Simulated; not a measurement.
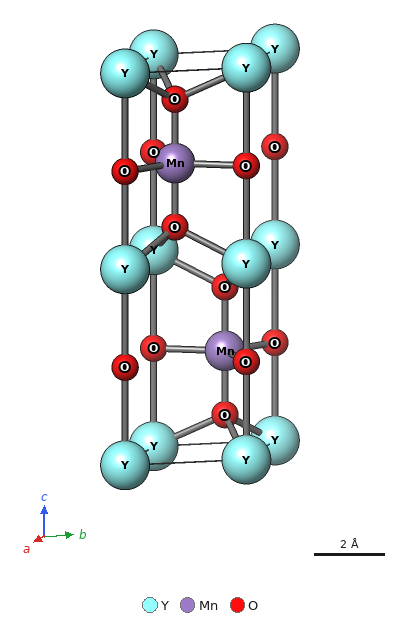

The input geometry (ball-and-stick view of the cell of the calculation, seen slightly off an axis).

**Geometry relaxation of YMnO$_{3}$ (part 1 of 2)**

The run: geometry relaxation of YMnO$_{3}$ (10 atoms in the cell). Method and program: DFT PBE, scalar-relativistic, plane waves, PAW, spin-polarised.

The structure derives from an entry of the Crystallography Open Database. Figures and captions count atoms from 1; the log counts them from 0 in places.

Log
```
Engine: dft, aarch64-unknown-linux-gnu
Pseudopotentials: kind: paw
Pseudopotential: Y, paw, valence charge 11, recommended cutoff 420 eV (normal), Y.paw
Pseudopotential: Mn, paw, valence charge 15, recommended cutoff 420 eV (normal), Mn.paw
Pseudopotential: O, paw, valence charge 6, recommended cutoff 420 eV (normal), O.paw
Functional definition: PBE
  parameter kappa = 0.804
  parameter beta = 0.06672455060314922
  exchange = pbe_x(kappa = kappa, mu = beta*pi^2/3)
  correlation = pbe_c(beta = beta)
Crystal: 10 atoms, lattice volume = 129.569 Å³
Basis set: ecut = 420 eV, 2485 PW (Γ), exchange–correlation on 50×50×160 points (8 copies of the dense FFT grid, shifted against one another)
Bands: 58, of which v1, the nominal top of the filled ones, is band 44 counted from 1 (43 counted from 0)
Symmetry: 24 space group operations
Space group: P63/mmc (ITA 194), of the structure as read, at distance tolerance 5.1e-5 Å
Magnetic group: BNS 194.263 (UNI 1493), of the structure as read, at distance tolerance 5.1e-5 Å
k-points: 14 of 72
Non-local potential: Y, projectors of the file, l = 0: 3, l = 1: 2, l = 2: 2, l = 3: 1
Non-local potential: Mn, projectors of the file, l = 0: 3, l = 1: 2, l = 2: 3, l = 3: 1
Non-local potential: O, projectors of the file, l = 0: 2, l = 1: 2, l = 2: 1
PAW form: soft (Blöchl's): semilocal exchange-correlation on the pseudo side does not see the compensation charge
PAW one-centre angular grid: Y, 590 points (default); XC on 64 Gauss nodes
PAW one-centre angular grid: Mn, 590 points (default); XC on 64 Gauss nodes
PAW one-centre angular grid: O, 110 points (default); XC on 64 Gauss nodes
Initial density: superposition of atomic densities (chi_scale 0.1, normalization cell, long waves kept (reshape's long-wave potential 0.00 eV rms))
Starting moments: Σ|m| = 6.86 μB on 2 of 10 sites
Initial wavefunctions: pseudopotential atomic-orbital guess
Functional: x = pbe(κ = 0.804, μ = 0.2195149727645171), c = pbe(β = 0.06672455060314922)
SCF iter   1: F=—  HF=-18911.389364 eV  |F-HF|=—  |Δ(HF+E_count)|=         —  Δρ=7.66e-2 (↑7.66e-2 ↓3.31e-2)  dr2=1.01e1  dr2_m=1.54e0  M=7.793 μB ∫|m|=7.899 μB  β_m=0.30  ethr=3.10e-3  ⟨swp⟩=5.0  Hψ=5277  notcnv=0  defer=18
Mixer restart at iter 1: flushing history
preconditioner: auto → Resta (q_TF=auto, 2.558 Å⁻¹)  ε∞=5.4  [insulator: Δε(μ)=0.243 eV  Ē_g=12.786 eV  σ=0.100 eV  W_gap=0.75  n_scr=38 (ndim 8)  ℏωp=26.9 eV  f_vac=0.000  D(μ)=1.31/eV (n_scr^D=4)  ε∞_Penn≈5.4]
spin=Collinear: Resta preconditioning applied to the charge; magnetization (m = ρ↑ − ρ↓) channel mixes plain (no charge-response kernel on spin).
SCF iter   2: F=—  HF=-18911.133784 eV  |F-HF|=—  |Δ(HF+E_count)|=   2.56e-1  Δρ=4.19e-2 (↑4.19e-2 ↓2.17e-2)  dr2=2.20e0  dr2_m=7.99e-1  M=7.953 μB ∫|m|=8.063 μB  β_m=0.42  ethr=3.10e-3  ⟨swp⟩=2.9  Hψ=3363  notcnv=0  defer=168
SCF iter   3: F=—  HF=-18911.101477 eV  |F-HF|=—  |Δ(HF+E_count)|=   3.23e-2  Δρ=1.87e-2 (↑1.87e-2 ↓1.29e-2)  dr2=7.24e-1  dr2_m=1.58e-1  M=7.998 μB ∫|m|=8.128 μB  β_m=0.53  ethr=2.50e-3  ⟨swp⟩=2.5  Hψ=2524  notcnv=0  defer=169
SCF iter   4: F=—  HF=-18911.109524 eV  |F-HF|=—  |Δ(HF+E_count)|=   8.05e-3  Δρ=3.38e-3 (↑3.38e-3 ↓3.33e-3)  dr2=7.30e-2  dr2_m=9.00e-4  M=8.000 μB ∫|m|=8.160 μB  β_m=0.67  ethr=8.22e-4  ⟨swp⟩=2.9  Hψ=2930  notcnv=0  defer=167
SCF iter   5: F=—  HF=-18911.124803 eV  |F-HF|=—  |Δ(HF+E_count)|=         —  Δρ=2.76e-3 (↑2.76e-3 ↓1.44e-3)  dr2=1.96e-2  dr2_m=1.28e-3  M=8.000 μB ∫|m|=8.163 μB  β_m=0.67  ethr=8.29e-5  ⟨swp⟩=2.8  Hψ=2573  notcnv=0  defer=156
SCF iter   6: F=—  HF=-18911.131830 eV  |F-HF|=—  |Δ(HF+E_count)|=   7.03e-3  Δρ=7.96e-4 (↑7.96e-4 ↓7.38e-4)  dr2=3.60e-3  dr2_m=3.53e-5  M=8.000 μB ∫|m|=8.165 μB  β_m=0.78  ethr=2.23e-5  ⟨swp⟩=2.0  Hψ=2423  notcnv=0  defer=156
SCF iter   7: F=—  HF=-18911.135233 eV  |F-HF|=—  |Δ(HF+E_count)|=   3.40e-3  Δρ=5.29e-4 (↑5.29e-4 ↓5.06e-4)  dr2=1.27e-3  dr2_m=4.70e-6  M=8.000 μB ∫|m|=8.165 μB  β_m=0.70  ethr=4.09e-6  ⟨swp⟩=2.0  Hψ=2255  notcnv=0  defer=156
SCF iter   8: F=—  HF=-18911.135689 eV  |F-HF|=—  |Δ(HF+E_count)|=   4.56e-4  Δρ=2.03e-4 (↑2.03e-4 ↓1.71e-4)  dr2=1.22e-4  dr2_m=2.00e-6  M=8.000 μB ∫|m|=8.166 μB  β_m=0.85  ethr=1.44e-6  ⟨swp⟩=2.0  Hψ=2358  notcnv=0  defer=157
SCF iter   9: F=—  HF=-18911.135849 eV  |F-HF|=—  |Δ(HF+E_count)|=   1.61e-4  Δρ=5.44e-5 (↑3.53e-5 ↓5.44e-5)  dr2=9.01e-6  dr2_m=3.84e-7  M=8.000 μB ∫|m|=8.165 μB  β_m=0.93  ethr=1.39e-7  ⟨swp⟩=2.0  Hψ=2257  notcnv=0  defer=157
SCF iter  10: F=—  HF=-18911.134828 eV  |F-HF|=—  |Δ(HF+E_count)|=   1.02e-3  Δρ=1.80e-5 (↑1.80e-5 ↓1.57e-5)  dr2=4.49e-7  dr2_m=8.36e-8  M=8.000 μB ∫|m|=8.165 μB  β_m=0.96  ethr=1.02e-8  ⟨swp⟩=2.0  Hψ=2861  notcnv=0  defer=157
SCF iter  11: F=—  HF=-18911.134829 eV  |F-HF|=—  |Δ(HF+E_count)|=   6.07e-7  Δρ=8.20e-6 (↑8.20e-6 ↓6.82e-6)  dr2=2.58e-7  dr2_m=2.01e-9  M=8.000 μB ∫|m|=8.165 μB  β_m=0.93  ethr=5.10e-10  ⟨swp⟩=2.0  Hψ=2857  notcnv=0  defer=157
SCF iter  12: F=—  HF=-18911.134829 eV  |F-HF|=—  |Δ(HF+E_count)|=   6.61e-9  Δρ=1.70e-6 (↑1.49e-6 ↓1.70e-6)  dr2=6.34e-9  dr2_m=2.82e-10  M=8.000 μB ∫|m|=8.165 μB  β_m=0.85  ethr=2.93e-10  ⟨swp⟩=2.0  Hψ=2688  notcnv=0  defer=157
SCF iter  13: F=-18911.134829 eV  HF=-18911.134829 eV  |F-HF|=8.37e-10  |Δ(HF+E_count)|=   1.91e-9  Δρ=8.13e-7 (↑8.13e-7 ↓7.91e-7)  dr2=1.48e-9  dr2_m=8.11e-11  M=8.000 μB ∫|m|=8.165 μB  ethr=7.20e-12  ⟨swp⟩=8.2  Hψ=6231  notcnv=0
SCF 1 converged in 13 iterations: F = -18911.134829 eV  dr2 = 1.48e-9
  greatest PAW one-centre occupation: 1.001 electrons in one spin orbital (limit 2), on the Mn atom at site 3 (counted from 0), in its partial waves of l = 1
relax step   1: F+E_penalty+E_count = -18911.13482893 eV  Δ(F+E_penalty+E_count) = +0.000e0 eV  max|allowed force component| = 7.811e-1 eV/Å  Δτ_max = 0.0000 Å  P = -2.181 GPa  Ω = 129.569 Å³  (13 SCF iters, dr2 threshold 1.00e-7 eV, accepted)
Crystal: 10 atoms, lattice volume = 125.639 Å³
Basis set: ecut = 420 eV, 2413 PW (Γ), exchange–correlation on 50×50×160 points (8 copies of the dense FFT grid, shifted against one another)
Initial density: handed on by an earlier stage of this run
Starting moments: Σ|m| = 6.86 μB on 2 of 10 sites; this step starts from the density that it was given
Initial wavefunctions: those handed on with the density
iter 1 solved again at ethr=4.68e-5 eV; its pass at ethr=3.10e-3 eV (dr2=4.12e-2 eV) is discarded
SCF iter   1: F=—  HF=-18911.185874 eV  |F-HF|=—  |Δ(HF+E_count)|=         —  Δρ=3.64e-3 (↑3.64e-3 ↓2.57e-3)  dr2=4.07e-2  dr2_m=3.35e-3  M=8.000 μB ∫|m|=8.163 μB  β_m=0.65  ethr=4.68e-5  ⟨swp⟩=1.3  Hψ=6983  notcnv=0
preconditioner: auto → Kerker (q_TF=auto, 2.395 Å⁻¹)  [metal: Δε(μ)=0.029 eV  Ē_g=13.203 eV  σ=0.100 eV  W_gap=0.16  n_scr=38 (ndim 8)  ℏωp=27.3 eV  f_vac=0.045  D(μ)=0.62/eV (n_scr^D=2)]
spin=Collinear: Kerker preconditioning applied to the charge; magnetization (m = ρ↑ − ρ↓) channel mixes plain (no charge-response kernel on spin).
SCF iter   2: F=—  HF=-18911.184190 eV  |F-HF|=—  |Δ(HF+E_count)|=   1.68e-3  Δρ=1.70e-3 (↑1.70e-3 ↓1.39e-3)  dr2=1.25e-2  dr2_m=4.97e-4  M=8.000 μB ∫|m|=8.168 μB  β_m=0.51  ethr=4.62e-5  ⟨swp⟩=2.1  Hψ=2301  notcnv=0
SCF iter   3: F=—  HF=-18911.183060 eV  |F-HF|=—  |Δ(HF+E_count)|=   1.13e-3  Δρ=8.63e-4 (↑8.63e-4 ↓7.04e-4)  dr2=7.38e-3  dr2_m=1.52e-4  M=8.000 μB ∫|m|=8.169 μB  β_m=0.69  ethr=1.42e-5  ⟨swp⟩=2.4  Hψ=2204  notcnv=0
SCF iter   4: F=—  HF=-18911.181407 eV  |F-HF|=—  |Δ(HF+E_count)|=   1.65e-3  Δρ=3.70e-4 (↑3.70e-4 ↓2.87e-4)  dr2=8.97e-4  dr2_m=3.15e-5  M=8.000 μB ∫|m|=8.172 μB  β_m=0.84  ethr=8.38e-6  ⟨swp⟩=2.3  Hψ=2211  notcnv=0
SCF iter   5: F=—  HF=-18911.181496 eV  |F-HF|=—  |Δ(HF+E_count)|=   8.88e-5  Δρ=1.74e-4 (↑1.74e-4 ↓1.40e-4)  dr2=1.15e-4  dr2_m=1.14e-5  M=8.000 μB ∫|m|=8.172 μB  β_m=0.82  ethr=1.02e-6  ⟨swp⟩=2.1  Hψ=2284  notcnv=0
SCF iter   6: F=—  HF=-18911.181557 eV  |F-HF|=—  |Δ(HF+E_count)|=   6.08e-5  Δρ=1.03e-4 (↑7.98e-5 ↓1.03e-4)  dr2=4.75e-5  dr2_m=5.43e-7  M=8.000 μB ∫|m|=8.172 μB  β_m=0.91  ethr=1.30e-7  ⟨swp⟩=2.0  Hψ=2500  notcnv=0
SCF iter   7: F=—  HF=-18911.181591 eV  |F-HF|=—  |Δ(HF+E_count)|=   3.47e-5  Δρ=8.43e-5 (↑8.43e-5 ↓3.92e-5)  dr2=9.55e-6  dr2_m=1.26e-6  M=8.000 μB ∫|m|=8.171 μB  β_m=0.88  ethr=5.40e-8  ⟨swp⟩=2.0  Hψ=2837  notcnv=0
SCF iter   8: F=—  HF=-18911.181590 eV  |F-HF|=—  |Δ(HF+E_count)|=   1.31e-6  Δρ=2.73e-5 (↑2.73e-5 ↓2.56e-5)  dr2=2.05e-6  dr2_m=6.00e-8  M=8.000 μB ∫|m|=8.171 μB  β_m=0.83  ethr=1.09e-8  ⟨swp⟩=2.0  Hψ=2410  notcnv=0
iter 9 did not close the SCF: its close was put off until two iterations running show no level that it waits for move by more than its bar (scf_convergence_deferred on its scf_iter line)
SCF iter   9: F=-18911.181590 eV  HF=-18911.181590 eV  |F-HF|=4.69e-7  |Δ(HF+E_count)|=   2.18e-7  Δρ=1.48e-5 (↑1.08e-5 ↓1.48e-5)  dr2=7.75e-7  dr2_m=1.08e-8  M=8.000 μB ∫|m|=8.171 μB  β_m=0.92  ethr=1.14e-9  ⟨swp⟩=4.0  Hψ=5767  notcnv=0
iter 10 did not close the SCF: its close was put off until two iterations running show no level that it waits for move by more than its bar (scf_convergence_deferred on its scf_iter line)
SCF iter  10: F=-18911.181590 eV  HF=-18911.181590 eV  |F-HF|=6.23e-8  |Δ(HF+E_count)|=   5.06e-8  Δρ=5.87e-6 (↑3.02e-6 ↓5.87e-6)  dr2=1.16e-7  dr2_m=3.86e-9  M=8.000 μB ∫|m|=8.171 μB  β_m=0.96  ethr=8.81e-10  ⟨swp⟩=2.2  Hψ=4671  notcnv=0
SCF iter  11: F=-18911.181590 eV  HF=-18911.181590 eV  |F-HF|=4.47e-9  |Δ(HF+E_count)|=   1.58e-8  Δρ=1.25e-6 (↑8.09e-7 ↓1.25e-6)  dr2=6.69e-9  dr2_m=1.32e-10  M=8.000 μB ∫|m|=8.171 μB  ethr=1.32e-10  ⟨swp⟩=1.1  Hψ=3774  notcnv=0
SCF 2 converged in 11 iterations: F = -18911.181590 eV  dr2 = 6.69e-9
  greatest PAW one-centre occupation: 1.002 electrons in one spin orbital (limit 2), on the Mn atom at site 3 (counted from 0), in its partial waves of l = 1
relax step   2: F+E_penalty+E_count = -18911.18159038 eV  Δ(F+E_penalty+E_count) = -4.676e-2 eV  max|allowed force component| = 1.807e-1 eV/Å  Δτ_max = 0.0552 Å  P = +2.250 GPa  Ω = 125.639 Å³  energy of the carried Pulay correction = +1.372e-2 eV  (11 SCF iters, dr2 threshold 1.00e-6 eV, accepted)
Crystal: 10 atoms, lattice volume = 127.338 Å³
iter 1 solved again at ethr=9.52e-6 eV; its pass at ethr=3.10e-3 eV (dr2=8.38e-3 eV) is discarded
SCF iter   1: F=—  HF=-18911.203781 eV  |F-HF|=—  |Δ(HF+E_count)|=         —  Δρ=1.67e-3 (↑1.67e-3 ↓1.19e-3)  dr2=8.42e-3  dr2_m=6.40e-4  M=8.000 μB ∫|m|=8.174 μB  β_m=0.65  ethr=9.52e-6  ⟨swp⟩=1.6  Hψ=6945  notcnv=0
preconditioner: auto → Kerker (q_TF=auto, 2.390 Å⁻¹)  [metal: Δε(μ)=0.029 eV  Ē_g=13.138 eV  σ=0.100 eV  W_gap=0.16  n_scr=38 (ndim 8)  ℏωp=27.1 eV  f_vac=0.055  D(μ)=0.62/eV (n_scr^D=2)]
spin=Collinear: Kerker preconditioning applied to the charge; magnetization (m = ρ↑ − ρ↓) channel mixes plain (no charge-response kernel on spin).
SCF iter   2: F=—  HF=-18911.203615 eV  |F-HF|=—  |Δ(HF+E_count)|=   1.66e-4  Δρ=7.25e-4 (↑7.25e-4 ↓6.76e-4)  dr2=2.28e-3  dr2_m=1.01e-4  M=8.000 μB ∫|m|=8.172 μB  β_m=0.49  ethr=9.52e-6  ⟨swp⟩=2.0  Hψ=2220  notcnv=0
SCF iter   3: F=—  HF=-18911.203548 eV  |F-HF|=—  |Δ(HF+E_count)|=   6.73e-5  Δρ=3.86e-4 (↑3.86e-4 ↓3.10e-4)  dr2=1.19e-3  dr2_m=3.39e-5  M=8.000 μB ∫|m|=8.172 μB  β_m=0.64  ethr=2.59e-6  ⟨swp⟩=2.0  Hψ=2029  notcnv=0
SCF iter   4: F=—  HF=-18911.203579 eV  |F-HF|=—  |Δ(HF+E_count)|=   3.14e-5  Δρ=1.78e-4 (↑1.78e-4 ↓1.72e-4)  dr2=1.36e-4  dr2_m=1.46e-5  M=8.000 μB ∫|m|=8.172 μB  β_m=0.82  ethr=1.36e-6  ⟨swp⟩=2.3  Hψ=2340  notcnv=0
SCF iter   5: F=—  HF=-18911.203643 eV  |F-HF|=—  |Δ(HF+E_count)|=   6.40e-5  Δρ=1.10e-4 (↑7.95e-5 ↓1.10e-4)  dr2=4.36e-5  dr2_m=1.12e-6  M=8.000 μB ∫|m|=8.172 μB  β_m=0.78  ethr=1.54e-7  ⟨swp⟩=2.0  Hψ=2309  notcnv=0
SCF iter   6: F=—  HF=-18911.203652 eV  |F-HF|=—  |Δ(HF+E_count)|=   8.44e-6  Δρ=3.97e-5 (↑3.97e-5 ↓2.60e-5)  dr2=4.03e-6  dr2_m=2.29e-7  M=8.000 μB ∫|m|=8.172 μB  β_m=0.89  ethr=4.95e-8  ⟨swp⟩=2.0  Hψ=2357  notcnv=0
SCF iter   7: F=-18911.203655 eV  HF=-18911.203655 eV  |F-HF|=1.03e-7  |Δ(HF+E_count)|=   3.00e-6  Δρ=1.41e-5 (↑1.21e-5 ↓1.41e-5)  dr2=5.41e-7  dr2_m=9.31e-8  M=8.000 μB ∫|m|=8.172 μB  ethr=1.14e-9  ⟨swp⟩=4.1  Hψ=6697  notcnv=0
SCF 3 converged in 7 iterations: F = -18911.203655 eV  dr2 = 5.41e-7
relax step   3: F+E_penalty+E_count = -18911.20365500 eV  Δ(F+E_penalty+E_count) = -2.206e-2 eV  max|allowed force component| = 9.126e-2 eV/Å  Δτ_max = 0.0213 Å  P = +0.108 GPa  Ω = 127.338 Å³  energy of the carried Pulay correction = +7.737e-3 eV  (7 SCF iters, dr2 threshold 1.00e-6 eV, accepted)
Crystal: 10 atoms, lattice volume = 127.570 Å³
iter 1 solved again at ethr=1.32e-6 eV; its pass at ethr=3.10e-3 eV (dr2=1.16e-3 eV) is discarded
SCF iter   1: F=—  HF=-18911.205767 eV  |F-HF|=—  |Δ(HF+E_count)|=         —  Δρ=7.45e-4 (↑7.45e-4 ↓5.07e-4)  dr2=1.20e-3  dr2_m=9.15e-5  M=8.000 μB ∫|m|=8.176 μB  β_m=0.65  ethr=1.32e-6  ⟨swp⟩=2.1  Hψ=6630  notcnv=0
preconditioner: auto → Kerker (q_TF=auto, 2.389 Å⁻¹)  [metal: Δε(μ)=0.028 eV  Ē_g=13.120 eV  σ=0.100 eV  W_gap=0.15  n_scr=38 (ndim 8)  ℏωp=27.1 eV  f_vac=0.052  D(μ)=0.64/eV (n_scr^D=2)]
spin=Collinear: Kerker preconditioning applied to the charge; magnetization (m = ρ↑ − ρ↓) channel mixes plain (no charge-response kernel on spin).
SCF iter   2: F=—  HF=-18911.205601 eV  |F-HF|=—  |Δ(HF+E_count)|=   1.65e-4  Δρ=3.30e-4 (↑2.92e-4 ↓3.30e-4)  dr2=2.71e-4  dr2_m=1.83e-5  M=8.000 μB ∫|m|=8.176 μB  β_m=0.44  ethr=1.32e-6  ⟨swp⟩=2.0  Hψ=2376  notcnv=0
SCF iter   3: F=—  HF=-18911.205779 eV  |F-HF|=—  |Δ(HF+E_count)|=   1.77e-4  Δρ=1.78e-4 (↑1.51e-4 ↓1.78e-4)  dr2=7.97e-5  dr2_m=9.99e-6  M=8.000 μB ∫|m|=8.176 μB  β_m=0.72  ethr=3.08e-7  ⟨swp⟩=2.0  Hψ=2238  notcnv=0
SCF iter   4: F=—  HF=-18911.206087 eV  |F-HF|=—  |Δ(HF+E_count)|=   3.08e-4  Δρ=1.30e-4 (↑5.24e-5 ↓1.30e-4)  dr2=6.00e-5  dr2_m=3.73e-6  M=8.000 μB ∫|m|=8.176 μB  β_m=0.86  ethr=9.06e-8  ⟨swp⟩=2.0  Hψ=2807  notcnv=0
SCF iter   5: F=—  HF=-18911.206132 eV  |F-HF|=—  |Δ(HF+E_count)|=   4.53e-5  Δρ=7.97e-5 (↑6.38e-5 ↓7.97e-5)  dr2=2.52e-5  dr2_m=6.65e-7  M=8.000 μB ∫|m|=8.177 μB  β_m=0.82  ethr=6.82e-8  ⟨swp⟩=2.0  Hψ=2247  notcnv=0
SCF iter   6: F=—  HF=-18911.206124 eV  |F-HF|=—  |Δ(HF+E_count)|=   8.48e-6  Δρ=4.23e-5 (↑4.23e-5 ↓3.23e-5)  dr2=8.12e-6  dr2_m=4.59e-8  M=8.000 μB ∫|m|=8.177 μB  β_m=0.85  ethr=2.87e-8  ⟨swp⟩=2.1  Hψ=2392  notcnv=0
SCF iter   7: F=—  HF=-18911.206127 eV  |F-HF|=—  |Δ(HF+E_count)|=   3.07e-6  Δρ=1.44e-5 (↑1.44e-5 ↓1.14e-5)  dr2=1.64e-6  dr2_m=1.77e-8  M=8.000 μB ∫|m|=8.177 μB  β_m=0.83  ethr=9.23e-9  ⟨swp⟩=2.0  Hψ=2761  notcnv=0
SCF iter   8: F=—  HF=-18911.206127 eV  |F-HF|=—  |Δ(HF+E_count)|=   1.30e-7  Δρ=6.15e-6 (↑6.15e-6 ↓4.97e-6)  dr2=3.04e-7  dr2_m=1.01e-9  M=8.000 μB ∫|m|=8.177 μB  β_m=0.79  ethr=1.86e-9  ⟨swp⟩=2.0  Hψ=2131  notcnv=0
SCF iter   9: F=-18911.206127 eV  HF=-18911.206127 eV  |F-HF|=2.27e-9  |Δ(HF+E_count)|=   2.15e-8  Δρ=1.83e-6 (↑1.83e-6 ↓1.67e-6)  dr2=2.42e-8  dr2_m=8.18e-10  M=8.000 μB ∫|m|=8.177 μB  ethr=3.46e-10  ⟨swp⟩=2.0  Hψ=4707  notcnv=0
SCF 4 converged in 9 iterations: F = -18911.206127 eV  dr2 = 2.42e-8
relax step   4: F+E_penalty+E_count = -18911.20612713 eV  Δ(F+E_penalty+E_count) = -2.472e-3 eV  max|allowed force component| = 2.853e-2 eV/Å  Δτ_max = 0.0004 Å  P = -0.303 GPa  Ω = 127.570 Å³  energy of the carried Pulay correction = +6.926e-3 eV  (9 SCF iters, dr2 threshold 1.00e-6 eV, accepted)
Initial wavefunctions: pseudopotential atomic-orbital guess (no wavefunctions were taken with the density)
iter 1 solved again at ethr=6.23e-8 eV; its pass at ethr=3.10e-3 eV (dr2=5.48e-5 eV) is discarded
SCF iter   1: F=—  HF=-18911.199561 eV  |F-HF|=—  |Δ(HF+E_count)|=         —  Δρ=6.24e-5 (↑6.24e-5 ↓6.05e-5)  dr2=2.89e-6  dr2_m=6.55e-8  M=8.000 μB ∫|m|=8.177 μB  β_m=0.65  ethr=6.23e-8  ⟨swp⟩=3.1  Hψ=10066  notcnv=0
preconditioner: auto → Kerker (q_TF=auto, 2.389 Å⁻¹)  [metal: Δε(μ)=0.028 eV  Ē_g=13.129 eV  σ=0.100 eV  W_gap=0.15  n_scr=38 (ndim 8)  ℏωp=27.1 eV  f_vac=0.052  D(μ)=0.64/eV (n_scr^D=2)]
spin=Collinear: Kerker preconditioning applied to the charge; magnetization (m = ρ↑ − ρ↓) channel mixes plain (no charge-response kernel on spin).
SCF iter   2: F=—  HF=-18911.199563 eV  |F-HF|=—  |Δ(HF+E_count)|=   2.30e-6  Δρ=2.38e-5 (↑2.38e-5 ↓2.31e-5)  dr2=8.98e-7  dr2_m=1.10e-8  M=8.000 μB ∫|m|=8.177 μB  β_m=0.54  ethr=3.28e-9  ⟨swp⟩=2.0  Hψ=2412  notcnv=0
SCF iter   3: F=—  HF=-18911.199564 eV  |F-HF|=—  |Δ(HF+E_count)|=   5.01e-7  Δρ=1.14e-5 (↑1.14e-5 ↓1.13e-5)  dr2=1.04e-7  dr2_m=2.10e-9  M=8.000 μB ∫|m|=8.177 μB  β_m=0.67  ethr=1.02e-9  ⟨swp⟩=2.2  Hψ=2203  notcnv=0
SCF iter   4: F=—  HF=-18911.199564 eV  |F-HF|=—  |Δ(HF+E_count)|=   2.58e-7  Δρ=1.81e-6 (↑9.55e-7 ↓1.81e-6)  dr2=7.29e-9  dr2_m=8.20e-10  M=8.000 μB ∫|m|=8.177 μB  β_m=0.80  ethr=1.19e-10  ⟨swp⟩=2.0  Hψ=2412  notcnv=0
SCF iter   5: F=—  HF=-18911.199564 eV  |F-HF|=—  |Δ(HF+E_count)|=   2.51e-8  Δρ=1.62e-6 (↑7.86e-7 ↓1.62e-6)  dr2=8.17e-9  dr2_m=3.12e-10  M=8.000 μB ∫|m|=8.177 μB  β_m=0.90  ethr=8.28e-12  ⟨swp⟩=2.3  Hψ=2408  notcnv=0
SCF iter   6: F=-18911.199564 eV  HF=-18911.199564 eV  |F-HF|=1.28e-9  |Δ(HF+E_count)|=   9.47e-9  Δρ=8.24e-7 (↑8.24e-7 ↓7.01e-7)  dr2=1.95e-9  dr2_m=3.51e-10  M=8.000 μB ∫|m|=8.177 μB  ethr=8.28e-12  ⟨swp⟩=1.8  Hψ=5016  notcnv=0
SCF 5 converged in 6 iterations: F = -18911.199564 eV  dr2 = 1.95e-9
relax step   5: F+E_penalty+E_count = -18911.19956429 eV  Δ(F+E_penalty+E_count) = +6.563e-3 eV  max|allowed force component| = 2.886e-2 eV/Å  Δτ_max = 0.0000 Å  P = -0.392 GPa  Ω = 127.570 Å³  stress off target by 4.78e-1 GPa  SCF on the basis re-selected at this cell (its energy is not comparable with the rows above)  (6 SCF iters)
```

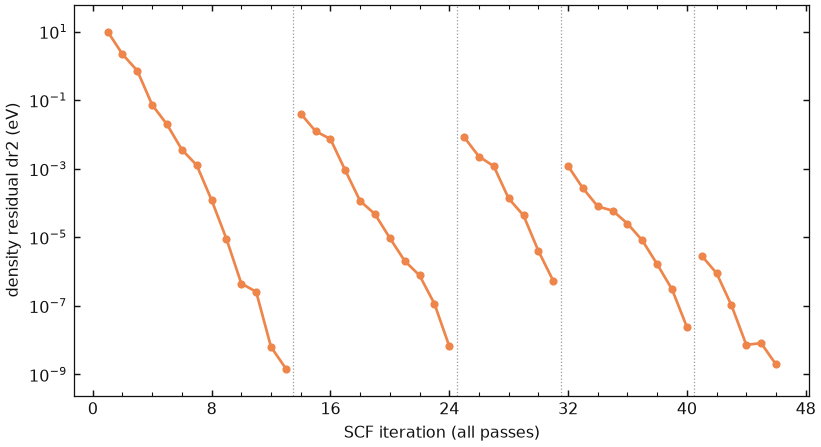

Convergence of the self-consistent field: density residual dr2 against the SCF iteration. The dotted lines part the SCF passes of the relaxation: geometry steps, rejected trials and re-solves on a re-selected basis. The 5 passes take 6 to 13 iterations each, 46 in all.

The PBE cell relaxation behind this (10 atoms in its input) took 50 s of wall time on 2 threads of Arm Neoverse V1, with a peak memory of 0.55 GiB. Launch command: `dft run input.yaml --threads 2 --pin off --max-ram 5120MiB --backend cpu --events-out ev --progress --plain --runs-dir out`. The host was shared, and the program was a development build.
